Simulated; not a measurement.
# 1T-TaS₂ bilayer: density of states by element and shell

1T-TaS₂ bilayer; a = 3.350 Å in the plane. Computed with PBEsol (a plane-wave cutoff of 420 eV and 12 × 12 × 1 k-points). The curves are smoothed (Gaussian, σ = 0.13 eV). Zero is the Fermi level.

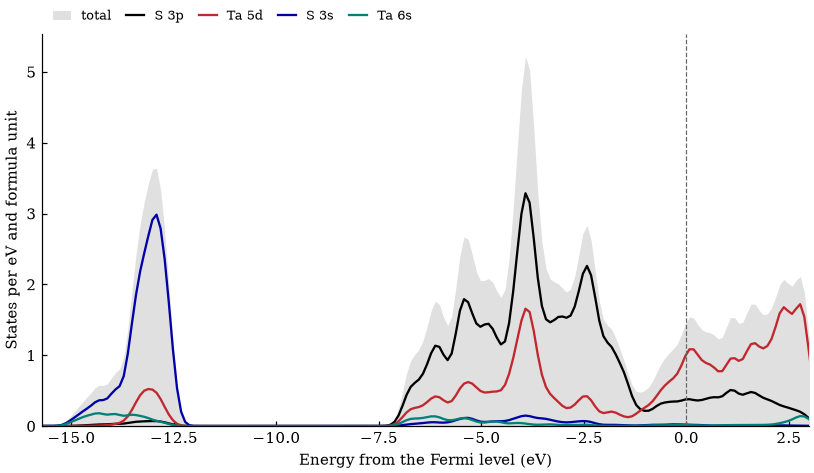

At the Fermi level lie 1.6 states per eV and formula unit, mainly Ta 5d (69 %) with S 3p (26 %). From the Fermi level filled states run without a break down to −7.1 eV; the lowest 1 eV of this range is mainly S 3p (61 %) with Ta 5d (25 %) and Ta 6s (10 %). The highest peak of filled states in the plot, at about −3.9 eV, is mostly S 3p (63 %) with Ta 5d (32 %).

Spin–orbit coupling is left out; with Ta it would split and shift some states. The real material distorts into a charge-density wave below some temperature, which this small cell can't hold.

Run time: 7.3 s on 4 threads of Arm Neoverse V2, shared host (SCF, states at listed k-points, fields at the nuclei and DOS, PBEsol, TaS2, 6 atoms, k-mesh 12×12×1, cutoff 420 eV).
